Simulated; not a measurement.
**Collinear magnetic orders of GdSi2Ir2**

Aim: find out whether GdSi2Ir2 carries moments, and which collinear order costs least.

Program: an electronic-structure code. Level of theory: PBEsol with U = 6 eV on Gd f; plane-wave spin-polarised DFT, collinear, default PAW files, self-consistent single point. Results are calculated unless marked as measured.

## Step 1: Starting point

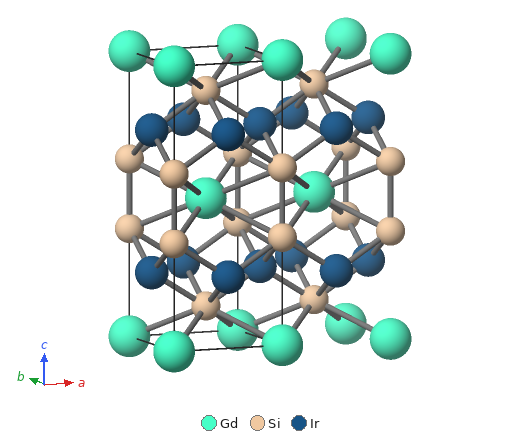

The starting structure, seen slightly off an axis (gadolinium teal, silicon light orange, iridium blue). 2×1×1 cells are drawn. This picture shows the conventional cell, with its axes. Some periodic images of atoms are drawn too.

## Step 2: Run 1 (ferro +)

The density is converged from the given moments; the state reached depends on that start.

All moments start parallel, the simplest order.

input.yaml reads:

```yaml
crystal:
  lattice:
    - [-2.047391, 2.047391, 5.036459]
    - [2.047391, -2.047391, 5.036459]
    - [2.047391, 2.047391, -5.036459]
  atoms:
    - { symbol: Gd, position: [0.0, 0.0, 0.0], spin: 7.0 }
    - { symbol: Si, position: [0.622078, 0.622078, 0.0] }
    - { symbol: Si, position: [0.377922, 0.377922, 0.0] }
    - { symbol: Ir, position: [0.25, 0.75, 0.5] }
    - { symbol: Ir, position: [0.75, 0.25, 0.5] }
magnetization:
  spin_polarized: true
kpoints:
  mp_grid: { grid: [12, 12, 12] }
hamiltonian:
  xc: pbesol
  hubbard: { sites: [{ species: Gd, l: f, u_eff: 6.0 }] }
scf:
  occupations: { method: fermi_dirac, width: 0.1 }
checkpoint:
  write: ground.run
  compress: false
  write_wavefunctions: false
  write_every: 100000
```

Run with:

```bash
> dft run input.yaml --threads 8 --pin off --max-ram 15360MiB --backend cpu --events-out ev --progress --plain --runs-dir out
```

Numbers of over 12 decimals in the logs are rounded to 6 here.

Log:

```text
basis.fft_grid_basis auto: the FFT boxes are laid along the combinations [[1, 0, 1], [0, 1, 1], [0, 0, 1]] of the cell's own vectors, 4.095, 4.095 and 5.809 Å long. The dense box has 30×30×40 points. Along the cell's own vectors, as sized, it would have 40×40×40, 1.78 times as many. Of the 16 symmetry operations that the crystal satisfies within crystal.symmetry.tolerance (time reversal apart; of a slab, those that k [...]
Gd: projections on atomic orbitals take those of the free atom [Kr 4d10] 4f7 5s2 5p6 5d1 6s2, of charge +0.00 (hamiltonian.pseudopotentials.projection_atoms); the dataset's partial waves leave at most 2.5e-4 of an orbital's norm unspanned inside its sphere
Si: projections on atomic orbitals take those of the free atom [Ne] 3s2 3p2, of charge +0.00 (hamiltonian.pseudopotentials.projection_atoms); the dataset's partial waves leave at most 6.1e-8 of an orbital's norm unspanned inside its sphere
Ir: projections on atomic orbitals take those of the free atom [Kr 4d10 4f14] 5s2 5p6 5d7 6s2, of charge +0.00 (hamiltonian.pseudopotentials.projection_atoms); the dataset's partial waves leave at most 8.4e-5 of an orbital's norm unspanned inside its sphere
Engine: dft, aarch64-unknown-linux-gnu
Pseudopotentials: kind: paw
Pseudopotential: Gd, paw, valence charge 18, recommended cutoff 420 eV (normal), Gd.paw
Pseudopotential: Si, paw, valence charge 4, recommended cutoff 420 eV (normal), Si.paw
Pseudopotential: Ir, paw, valence charge 17, recommended cutoff 420 eV (normal), Ir.paw
Functional definition: PBEsol
  exchange = pbesol_x
  correlation = pbesol_c
Crystal: 5 atoms, lattice volume = 84.448 Å³
Basis set: ecut = 420 eV, 1677 PW (Γ), FFT grids on a1+a3, a2+a3, a3
Bands: 41, of which v1, the nominal top of the filled ones, is band 30 counted from 1 (29 counted from 0)
Symmetry: 16 space group operations
Space group: I4/mmm (ITA 139), of the structure as read, at distance tolerance 4.4e-5 Å
Magnetic group: BNS 139.531 (UNI 1191), of the structure as read, at distance tolerance 4.4e-5 Å
k-points: 163 of 1728
Non-local potential: Gd, projectors of the file, l = 0: 3, l = 1: 2, l = 2: 2, l = 3: 3
Non-local potential: Si, projectors of the file, l = 0: 2, l = 1: 2, l = 2: 2
Non-local potential: Ir, projectors of the file, l = 0: 3, l = 1: 2, l = 2: 2, l = 3: 1
PAW form: soft (Blöchl's): semilocal exchange-correlation on the pseudo side does not see the compensation charge
PAW frozen core: Gd, regenerated for the run's functional, and the local potential with it (the file was generated under x = pbe(κ = 0.804, μ = 0.219515), c = pbe(β = 0.066725))
PAW frozen core: Si, regenerated for the run's functional, and the local potential with it (the file was generated under x = pbe(κ = 0.804, μ = 0.219515), c = pbe(β = 0.066725))
PAW frozen core: Ir, regenerated for the run's functional, and the local potential with it (the file was generated under x = pbe(κ = 0.804, μ = 0.219515), c = pbe(β = 0.066725))
PAW one-centre angular grid: Gd, 590 points (default); XC on 64 Gauss nodes
PAW one-centre angular grid: Si, 110 points (default); XC on 64 Gauss nodes
PAW one-centre angular grid: Ir, 590 points (default); XC on 64 Gauss nodes
Initial density: superposition of atomic densities (chi_scale 0.1, normalization cell, long waves kept (reshape's long-wave potential 0.00 eV rms))
Starting moments: Σ|m| = 7 μB on 1 of 5 sites
Initial wavefunctions: pseudopotential atomic-orbital guess
Functional: x = pbesol(κ = 0.804, μ = 0.123457), c = pbesol(β = 0.046)
SCF iter   1: F=—  HF=-34074.943110 eV  |F-HF|=—  |Δ(HF+E_count)|=         —  Δρ=4.31e-2 (↑4.02e-2 ↓4.31e-2)  dr2=6.82e0  dr2_m=2.51e-1  M=7.050 μB ∫|m|=7.116 μB  β_m=0.30  ethr=3.10e-3  ⟨swp⟩=6.1  Hψ=50853  notcnv=0
Mixer restart at iter 1: flushing history
preconditioner: auto → Kerker (q_TF=auto, 2.577 Å⁻¹)  [metal: Δε(μ)=0.012 eV  Ē_g=9.959 eV  σ=0.100 eV  W_gap=0.03  n_scr=32 (ndim 8)  ℏωp=26.2 eV  f_vac=0.000  D(μ)=2.31/eV (n_scr^D=14)]
spin=Collinear: Kerker preconditioning applied to the charge; magnetization (m = ρ↑ − ρ↓) channel mixes plain (no charge-response kernel on spin).
SCF iter   2: F=—  HF=-34074.051745 eV  |F-HF|=—  |Δ(HF+E_count)|=   8.91e-1  Δρ=2.92e-2 (↑2.25e-2 ↓2.92e-2)  dr2=1.57e0  dr2_m=1.82e-1  M=7.088 μB ∫|m|=7.150 μB  β_m=0.49  ethr=3.10e-3  ⟨swp⟩=2.3  Hψ=22506  notcnv=0  defer=161
SCF iter   3: F=—  HF=-34074.251368 eV  |F-HF|=—  |Δ(HF+E_count)|=   2.00e-1  Δρ=1.26e-2 (↑7.41e-3 ↓1.26e-2)  dr2=1.03e-1  dr2_m=4.88e-2  M=7.143 μB ∫|m|=7.212 μB  β_m=0.75  ethr=2.62e-3  ⟨swp⟩=2.4  Hψ=22043  notcnv=0  defer=165
SCF iter   4: F=—  HF=-34074.416094 eV  |F-HF|=—  |Δ(HF+E_count)|=   1.65e-1  Δρ=4.89e-3 (↑4.89e-3 ↓1.37e-3)  dr2=3.19e-2  dr2_m=3.22e-3  M=7.152 μB ∫|m|=7.231 μB  β_m=0.61  ethr=1.72e-4  ⟨swp⟩=2.5  Hψ=27390  notcnv=0  defer=229
SCF iter   5: F=—  HF=-34074.391176 eV  |F-HF|=—  |Δ(HF+E_count)|=   2.49e-2  Δρ=1.01e-3 (↑1.01e-3 ↓7.71e-4)  dr2=3.96e-3  dr2_m=3.64e-5  M=7.157 μB ∫|m|=7.236 μB  β_m=0.80  ethr=5.32e-5  ⟨swp⟩=2.5  Hψ=24521  notcnv=0  defer=227
SCF iter   6: F=—  HF=-34074.389963 eV  |F-HF|=—  |Δ(HF+E_count)|=   1.21e-3  Δρ=2.45e-4 (↑1.90e-4 ↓2.45e-4)  dr2=2.12e-4  dr2_m=2.92e-6  M=7.159 μB ∫|m|=7.239 μB  β_m=0.90  ethr=6.60e-6  ⟨swp⟩=2.0  Hψ=23255  notcnv=0  defer=226
SCF iter   7: F=—  HF=-34074.390028 eV  |F-HF|=—  |Δ(HF+E_count)|=   6.45e-5  Δρ=8.52e-5 (↑8.31e-5 ↓8.52e-5)  dr2=5.85e-5  dr2_m=6.08e-8  M=7.160 μB ∫|m|=7.239 μB  β_m=0.95  ethr=3.53e-7  ⟨swp⟩=2.1  Hψ=19217  notcnv=0  defer=226
SCF iter   8: F=—  HF=-34074.390011 eV  |F-HF|=—  |Δ(HF+E_count)|=   1.71e-5  Δρ=2.81e-5 (↑1.98e-5 ↓2.81e-5)  dr2=6.36e-6  dr2_m=6.23e-8  M=7.160 μB ∫|m|=7.239 μB  β_m=0.98  ethr=9.75e-8  ⟨swp⟩=2.3  Hψ=19124  notcnv=0  defer=226
SCF iter   9: F=—  HF=-34074.390009 eV  |F-HF|=—  |Δ(HF+E_count)|=   1.32e-6  Δρ=7.11e-6 (↑7.11e-6 ↓7.03e-6)  dr2=3.31e-7  dr2_m=6.20e-10  M=7.160 μB ∫|m|=7.239 μB  β_m=0.99  ethr=1.06e-8  ⟨swp⟩=2.0  Hψ=20461  notcnv=0  defer=226
SCF iter  10: F=-34074.390009 eV  HF=-34074.390009 eV  |F-HF|=7.70e-9  |Δ(HF+E_count)|=   1.07e-7  Δρ=1.68e-6 (↑1.68e-6 ↓1.55e-6)  dr2=1.49e-8  dr2_m=6.52e-11  M=7.160 μB ∫|m|=7.239 μB  ethr=1.67e-10  ⟨swp⟩=1.9  Hψ=36853  notcnv=0
SCF 1 converged in 10 iterations: F = -34074.390009 eV  dr2 = 1.49e-8
  greatest PAW one-centre occupation: 1.000 electrons in one spin orbital (limit 2), on the Ir atom at site 4 (counted from 0), in its partial waves of l = 0
SCF converged after 10 iterations
Magnetization: 7.1597 μB (33.5799 up, 26.4201 down)
Absolute magnetization: 7.2402 μB (∫|ρ↑−ρ↓|, with the PAW one-centre terms)
Spin contamination: 0.0483 ħ² per cell (⟨S²⟩ above its minimum at these occupations)
Per-site moments (μB) at R_I (Å): [(7.077887, 1.297621), (-0.00614991, 0.997889), (-0.00614991, 0.997889), (-0.00510745, 0.997889), (-0.00510745, 0.997889)]
Free energy (F): -34074.390009 eV
Harris-Foulkes:  -34074.390009 eV  (|F-HF|=7.70e-9)
Internal energy: -34074.333756 eV  (E = F + TS)
E sigma→0 (E₀):  -34074.361882 eV
Entropy (-TS):   -0.056253 eV (-11.251 meV/atom)
Fermi energy:    16.846445 eV
--- Per-component energies (eV) ---
  E_band       = -347.155822
  E_kinetic    = 1739.595808
  E_local      = -5449.451645  (includes V_loc(G=0)·N_el)
  E_nonlocal   = 489.003339
  E_hartree    = 2212.124774
  E_xc         = -879.066650
  E_vxc        = -952.095942  (∫ρ·V_xc dr)
  E_hubbard    = 0.090362  (on-site DFT+U / exact-exchange correction)
  E_vhub       = -20.885769  (the Hubbard potential's part of the band-sum identity)
  E_paw        = -25520.430707  (= ΣΔE_a)
  E_vpaw       = -577.573936  (= ΣTr[D̂ρ^β])
  E_aug_tail   = 0.000141  (compensation charges beyond the density's cutoff)
  E_ewald      = -6667.454039
  E_core_change = 1.254862  (= ΣΔE_core)
  E_smearing   = -0.056253  (= −TS)
  E_closure    = -0.000000  (closes the sum)
  Σ components = -34074.390009   (vs F -34074.390009, Δ=0.00e0)
Occupation matrices written to <dir>
```

Elapsed: 13 s, on 8 threads of Arm Neoverse V2, shared host; peak memory 1.3 GiB.

The column dr2 measures how far the density is from self-consistency, as an energy; F and HF (Harris–Foulkes) agree once it is small.

Site moment by atom:

```
atom  site moment (μB)
 Gd1              7.08
 Si2             -0.01
 Si3             -0.01
 Ir4             -0.01
 Ir5             -0.01
```

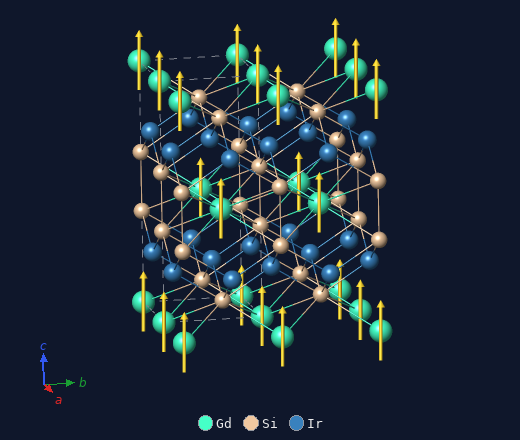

Site moment as arrows, the longest 7.08 μB. Up and down stand for the sign. Arrows give size and sign along the axis of quantisation, drawn up and down the page. 2×2×1 conventional cells are drawn. Some periodic images of atoms are drawn too.

The run ends ferromagnetic, with moments up to 7.08 μB.

## Step 3: Start 2: antiferro q=(0,0,1/2) +−

Wavevectors q are in fractions of the reciprocal vectors of the first cell as typed.

Opposed moments come next; the k mesh has the same density, so that energies compare.

This order needs a doubled cell of 10 atoms.

input.yaml, the sections that differ from step 2:

```yaml
crystal:
  lattice:
    - [-2.047391, 2.047391, 5.036459]
    - [2.047391, -2.047391, 5.036459]
    - [4.094782, 4.094782, -10.072918]
  atoms:
    - { symbol: Gd, position: [0.0, 0.0, 0.0], spin: 7.0 }
    - { symbol: Gd, position: [0.0, 0.0, 0.5], spin: -7.0 }
    - { symbol: Si, position: [0.622078, 0.622078, 0.0] }
    - { symbol: Si, position: [0.622078, 0.622078, 0.5] }
    - { symbol: Si, position: [0.377922, 0.377922, 0.0] }
    - { symbol: Si, position: [0.377922, 0.377922, 0.5] }
    - { symbol: Ir, position: [0.25, 0.75, 0.25] }
    - { symbol: Ir, position: [0.25, 0.75, 0.75] }
    - { symbol: Ir, position: [0.75, 0.25, 0.25] }
    - { symbol: Ir, position: [0.75, 0.25, 0.75] }
kpoints:
  mp_grid: { grid: [12, 12, 6] }
output:
  write_density: true
  write_potential: true
  elf: true
  volumetric_format: npy
# magnetization, hamiltonian, scf, checkpoint: as in step 2
```

Log:

```text
[...]
Crystal: 10 atoms, lattice volume = 168.895 Å³
Basis set: ecut = 420 eV, 3347 PW (Γ), FFT grids on a1−a2, a2, a1+a2+a3
Bands: 81, of which v1, the nominal top of the filled ones, is band 60 counted from 1 (59 counted from 0)
Symmetry: 8 space group operations
[...]
k-points: 154 of 864
[...]
Starting moments: Σ|m| = 14 μB on 2 of 10 sites
Starting magnetic order: antiferromagnet; a translation exchanges its spin sublattices: spin-degenerate at every k-point
[...]
SCF iter   1: F=—  HF=-68149.908465 eV  |F-HF|=—  |Δ(HF+E_count)|=         —  Δρ=4.18e-2 (↑4.18e-2 ↓4.18e-2)  dr2=1.37e1  dr2_m=5.07e-1  M=0.000 μB ∫|m|=14.354 μB  β_m=0.30  ethr=3.10e-3  ⟨swp⟩=5.9  Hψ=48491  notcnv=0  defer=107
[...]
SCF iter  11: F=-68148.792466 eV  HF=-68148.792466 eV  |F-HF|=2.81e-9  |Δ(HF+E_count)|=   2.01e-9  Δρ=6.09e-7 (↑6.09e-7 ↓6.09e-7)  dr2=2.97e-9  dr2_m=5.06e-11  M=0.000 μB ∫|m|=14.607 μB  ethr=2.76e-11  ⟨swp⟩=9.4  Hψ=48398  notcnv=0
SCF 1 converged in 11 iterations: F = -68148.792466 eV  dr2 = 2.97e-9
[...]
SCF converged after 11 iterations
Magnetization: 0.0000 μB (60.0000 up, 60.0000 down)
Absolute magnetization: 14.6124 μB (∫|ρ↑−ρ↓|, with the PAW one-centre terms)
[...]
Per-site moments (μB) at R_I (Å): [(7.095369, 1.297621), (-7.095369, 1.297621), (-0.000479911, 0.997889), (0.000479911, 0.997889), (-0.000479911, 0.997889), (0.000479911, 0.997889), (-1.380018027517866e-16, 0.997889), (4.1088093160119744e-16, 0.997889), (8.10645226613159e-17, 0.997889), (-2.85561755236601e-16, 0.997889)]
Free energy (F): -68148.792466 eV
[...]
Internal energy: -68148.683784 eV  (E = F + TS)
E sigma→0 (E₀):  -68148.738125 eV
Entropy (-TS):   -0.108682 eV (-10.868 meV/atom)
Fermi energy:    16.845160 eV
[...]
--- Band table (eV; the first three rows and the last of 308) ---
  k-point 0 ↑: bands = [... 56 lower, 15.1926, 15.6931, 15.7220, 15.7571, 16.1494, 17.4599, 17.7949, 17.9698, ... 17 higher]
  k-point 1 ↑: bands = [... 56 lower, 15.4419, 15.5620, 15.5965, 15.6798, 16.1138, 17.5960, 17.7506, 17.9723, ... 17 higher]
  k-point 2 ↑: bands = [... 56 lower, 15.0587, 15.1785, 15.6181, 15.8356, 16.0510, 17.2272, 17.5664, 17.8008, ... 17 higher]
  k-point 153 ↓: bands = [... 56 lower, 14.9809, 17.0719, 17.2266, 17.7927, 17.7938, 17.8224, 18.1666, 18.7225, ... 17 higher]
Occupation matrices written to <dir>
```

The job ended after 43 s (8 threads; peak memory 3.5 GiB; 5.4 min of CPU time).

Site moment by atom:

```
atom  site moment (μB)
 Gd1              7.10
 Gd2             -7.10
 Si3              0.00
 Si4              0.00
 Si5              0.00
 Si6              0.00
 Ir7              0.00
 Ir8              0.00
 Ir9              0.00
Ir10              0.00
```

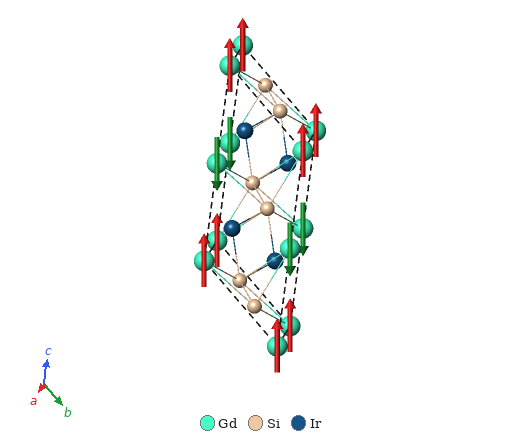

Site moment as arrows, the longest 7.10 μB. Up and down stand for the sign. Arrows give size and sign along the axis of quantisation, drawn up and down the page. The two directions have two colours. Bonds to atoms that aren't drawn are left out. Some periodic images of atoms are drawn too.

The run ends antiferromagnetic, with moments up to 7.10 μB, 1.24 meV an atom below the first run in free energy.

## Step 4: Run 3 (antiferro q=(1/2,1/2,1/2) +−)

A self-consistent run from these starting moments shows which magnetic state they lead to.

This order needs a doubled cell of 10 atoms.

This run holds the same structure in another cell (a 5.809 → 11.619 Å, b 5.809 → 10.073 Å, c 11.619 → 4.095 Å, α 138.7 → 90.0°, β 138.7 → 69.4°, γ 59.8 → 29.9°).

input.yaml, the sections that differ from step 3:

```yaml
crystal:
  lattice:
    - [-4.094782, 4.094782, 10.072918]
    - [0.0, 0.0, 10.072918]
    - [0.0, 4.094782, 0.0]
  atoms:
    - { symbol: Gd, position: [0.0, 0.0, 0.0], spin: 7.0 }
    - { symbol: Gd, position: [0.5, 0.0, 0.0], spin: -7.0 }
    - { symbol: Si, position: [0.0, 0.622078, 0.0] }
    - { symbol: Si, position: [0.5, 0.622078, 0.0] }
    - { symbol: Si, position: [0.0, 0.377922, 0.0] }
    - { symbol: Si, position: [0.5, 0.377922, 0.0] }
    - { symbol: Ir, position: [0.5, 0.75, 0.5] }
    - { symbol: Ir, position: [0.0, 0.75, 0.5] }
    - { symbol: Ir, position: [0.0, 0.25, 0.5] }
    - { symbol: Ir, position: [0.5, 0.25, 0.5] }
kpoints:
  mp_grid: { grid: [6, 12, 12] }
# magnetization, hamiltonian, scf, checkpoint: as in step 3
# output: removed
```

Log:

```text
[...]
Crystal: 10 atoms, lattice volume = 168.895 Å³
Basis set: ecut = 420 eV, 3297 PW (Γ), FFT grids on a1−a2−a3, a2, a3
Bands: 81, of which v1, the nominal top of the filled ones, is band 60 counted from 1 (59 counted from 0)
[... 1 set-up line left out ...]
[...]
k-points: 100 of 864
[...]
Starting moments: Σ|m| = 14 μB on 2 of 10 sites
[...]
Free energy (F): -68148.797840 eV
[...]
Internal energy: -68148.689986 eV  (E = F + TS)
E sigma→0 (E₀):  -68148.743913 eV
Entropy (-TS):   -0.107853 eV (-10.785 meV/atom)
Fermi energy:    16.841560 eV
[...]
Occupation matrices written to <dir>
[key lines of the parts left out:]
SCF converged after 11 iterations
Magnetization: 0.0000 μB (60.0000 up, 60.0000 down)
```

Elapsed: 26 s, on 8 threads; peak memory 2.6 GiB.

Site moment by atom:

```
atom  site moment (μB)
 Gd1              7.10
 Gd2             -7.10
 Si3              0.00
 Si4              0.00
 Si5              0.00
 Si6              0.00
 Ir7              0.00
 Ir8              0.00
 Ir9              0.00
Ir10              0.00
```

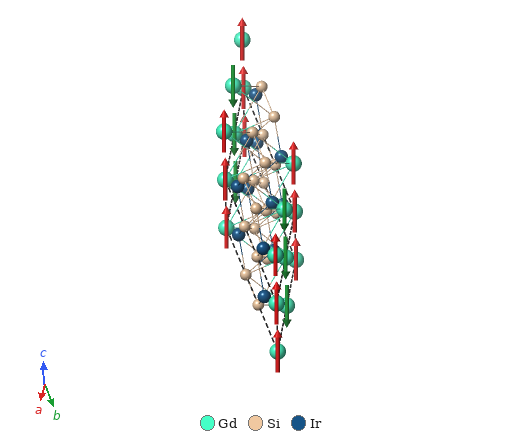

Site moment as arrows, the longest 7.10 μB. Up and down stand for the sign. Arrows give size and sign along the axis of quantisation, drawn up and down the page. The two directions have two colours. Bonds to atoms that aren't drawn are left out. 1×1×2 cells are drawn. Some periodic images of atoms are drawn too.

The run ends antiferromagnetic, with moments up to 7.10 μB, 1.78 meV an atom below the first run in free energy.

## Step 5: Start 4: antiferro q=(0,1/2,0) +−

The cell is doubled to 10 atoms to hold this order.

This run holds the same structure in another cell (a 11.619 → 5.809 Å, b 10.073 → 11.619 Å, c 4.095 → 5.809 Å, α 90.0 → 138.7°, β 69.4 → 138.7°, γ 29.9 → 59.8°).

input.yaml, the sections that differ from step 4:

```yaml
crystal:
  lattice:
    - [-2.047391, 2.047391, 5.036459]
    - [4.094782, -4.094782, 10.072918]
    - [2.047391, 2.047391, -5.036459]
  atoms:
    - { symbol: Gd, position: [0.0, 0.0, 0.0], spin: 7.0 }
    - { symbol: Gd, position: [0.0, 0.5, 0.0], spin: -7.0 }
    - { symbol: Si, position: [0.622078, 0.311039, 0.0] }
    - { symbol: Si, position: [0.622078, 0.811039, 0.0] }
    - { symbol: Si, position: [0.377922, 0.188961, 0.0] }
    - { symbol: Si, position: [0.377922, 0.688961, 0.0] }
    - { symbol: Ir, position: [0.25, 0.375, 0.5] }
    - { symbol: Ir, position: [0.25, 0.875, 0.5] }
    - { symbol: Ir, position: [0.75, 0.125, 0.5] }
    - { symbol: Ir, position: [0.75, 0.625, 0.5] }
kpoints:
  mp_grid: { grid: [12, 6, 12] }
# magnetization, hamiltonian, scf, checkpoint: as in step 4
```

Log:

```text
[...]
Crystal: 10 atoms, lattice volume = 168.895 Å³
Basis set: ecut = 420 eV, 3335 PW (Γ), FFT grids on a1+a3, a2+2a3, a3
Bands: 81, of which v1, the nominal top of the filled ones, is band 60 counted from 1 (59 counted from 0)
Symmetry: 4 space group operations
[...]
k-points: 242 of 864
[...]
Starting moments: Σ|m| = 14 μB on 2 of 10 sites
[...]
Free energy (F): -68148.781689 eV
[...]
Internal energy: -68148.664513 eV  (E = F + TS)
E sigma→0 (E₀):  -68148.723101 eV
Entropy (-TS):   -0.117176 eV (-11.718 meV/atom)
Fermi energy:    16.843395 eV
[...]
Occupation matrices written to <dir>
[key lines of the parts left out:]
SCF converged after 11 iterations
Magnetization: 0.0000 μB (60.0000 up, 60.0000 down)
```

It took 60 s on 8 threads; peak memory 5 GiB; 7.7 min of CPU time.

The run ends antiferromagnetic, with moments up to 7.08 μB, 0.167 meV an atom below the first run in free energy.

## Step 6: Energies of the orders

Lowest of the starts tried; no proof of the ground state. Ranking, by row:

```
                 typed order        final state  order kept  energy over the lowest (meV an atom)  energy (meV a magnetic atom)  largest moment (μB)  net moment (μB a cell)  atoms
antiferro q=(1/2,1/2,1/2) +-  antiferromagnetic         yes                                     0                             0                7.099                       0     10
    antiferro q=(0,0,1/2) +-  antiferromagnetic         yes                                 0.537                         2.687                7.095                       0     10
    antiferro q=(0,1/2,0) +-  antiferromagnetic         yes                                 1.615                         8.075                7.076                       0     10
                     ferro +      ferromagnetic         yes                                 1.782                         8.911                7.078                    7.16      5
```

## Step 7: Outcome

```json
{"lowest state found": "antiferromagnetic (typed antiferro q=(1/2,1/2,1/2) +−)", "largest site moment in that state": "7.10 μB", "net moment a cell in that state": "0 μB", "next state": "antiferromagnetic, 2.69 meV a magnetic atom higher"}
```

In words: Of the runs that finished, the antiferromagnetic state from the start «antiferro q=(1/2,1/2,1/2) +−» lies lowest, with moments up to 7.10 μB, 2.7 meV a magnetic atom below the next, another antiferromagnetic state. The moments on Gd change by no more than 1 % between the orders, so they keep their size.

**Limits.** Only free energies at a smearing of 0.1 eV are compared; with states at the Fermi level the differences shift at zero width. Only the starts of this study were tried, which is no proof of the ground state: further patterns and wavevectors are not in the ranking. The cell is a computed entry of a database, at its computed volume; whether it is the phase that this substance takes at low temperature was not checked, so the results belong to this structure alone. The 4f shell is half filled, so it carries no orbital moment to first order.

[Logs and program files are shortened in this print: banners, set-up blocks, solver, clock and traceback lines can be left out without a mark of their own.]

[Logs are printed without paths, hosts, clocks, repeated set-up lines and the standing remarks that a program may print on its own settings, such as how far it seeks lower states.]

[Hosts, paths, dates, database ids (printed as entryN), source tags and the programs' standing remarks are cut or masked in the printed files.]

[Where a cell is said to come from a database of computed structures, the database is the Materials Project.]
